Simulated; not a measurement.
**TiO₂: density, localisation and related maps**

Input

```
crystal:
  lattice:
    - [1.4770945154, 0.852800916, 6.8871876337]
    - [-1.4770945154, 0.852800916, 6.8871876337]
    - [0.0, -1.7056018321, 6.8871876337]
  atoms:
    - { symbol: Ti, position: [0.0, 0.0, 0.0] }
    - { symbol: O, position: [0.379533, 0.379533, 0.379533] }
    - { symbol: O, position: [0.620467, 0.620467, 0.620467] }
hamiltonian:
  xc: lda
  pseudopotentials: { kind: paw }
kpoints:
  mp_grid: { grid: [10, 10, 10] }
scf:
  occupations: { method: fermi_dirac, width: 0.05 }
output:
  forces: true
  stress: true
  eigenvalues: true
  write_density: true
  write_potential: true
  elf: true
  volumetric_format: npy
```

Run with:

```sh
dft run input.yaml --threads 2 --pin off --max-ram 5632MiB --backend cpu --events-out ev --progress --plain --runs-dir out
```

Below, planes, directions and counts refer to the conventional cell (a = 2.95 Å, b = 2.95 Å, c = 20.66 Å, α = 90.00°, β = 90.00°, γ = 120.00°).

Space group R-3m; a structure from a database of computed crystals, not necessarily the ambient phase; computed pressure about −3 GPa in this cell.

Theory: Kohn-Sham DFT of a periodic cell, LDA, built-in PAW.

The density is the valence pseudo-density of a PAW calculation; it isn't the true density close to the nuclei.

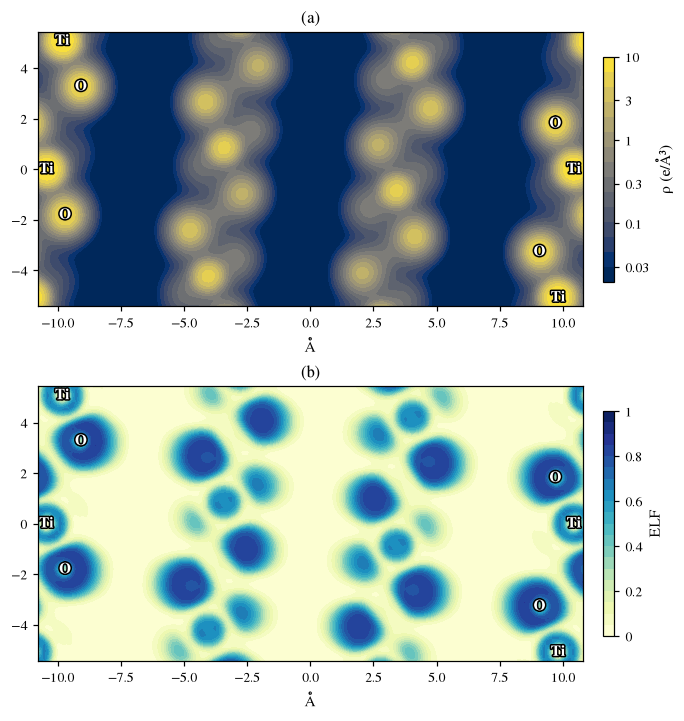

Figure 1. (a) valence charge density (pseudo); (b) ELF on the (111) plane of the conventional cell.

Question: Describe what can be read from this map.

Answer: The section cuts through Ti and O sites. Atoms just off the plane (Ti, 0.5 Å away and O, 0.4 Å away) can leave unmarked features too. Ti–O (1.95 Å): ρ at the midpoint is about 0.73 e/Å³; the ELF peaks at about 0.80 in the valence shell of O, 0.6 Å from its nucleus, and is about 0.20 at the midpoint: no shared electron pair shows on this line. The density dies away to nearly zero in the voids. The features right at Ti lie inside the PAW spheres, where the map follows smoothed inner orbitals and isn't to be read closely.

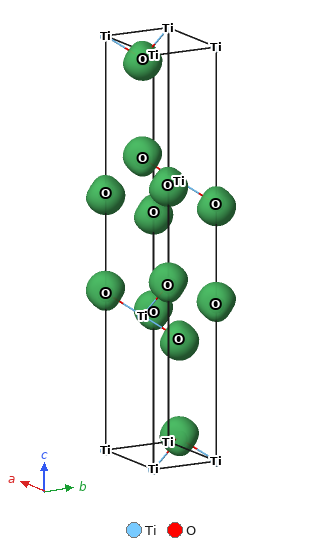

Figure 2. Isosurface of the ELF at 0.7 (green), seen at an oblique angle. Only the valence region is drawn (cores and ρ < 0.01 e/Å³ removed). Sticks mark near contacts.

Question: Describe the localisation domains.

Answer: The ELF exceeds this value in six regions wrapped around O (the valence shell of each), counted in one cell of 9 atoms. Regions shared between cells count once.

Question: Does the calculation give a band gap?

Answer: It is gapped, with a Kohn–Sham gap of 2.7 eV on the k-point mesh (the band edges may lie off the mesh, which would make the gap smaller).
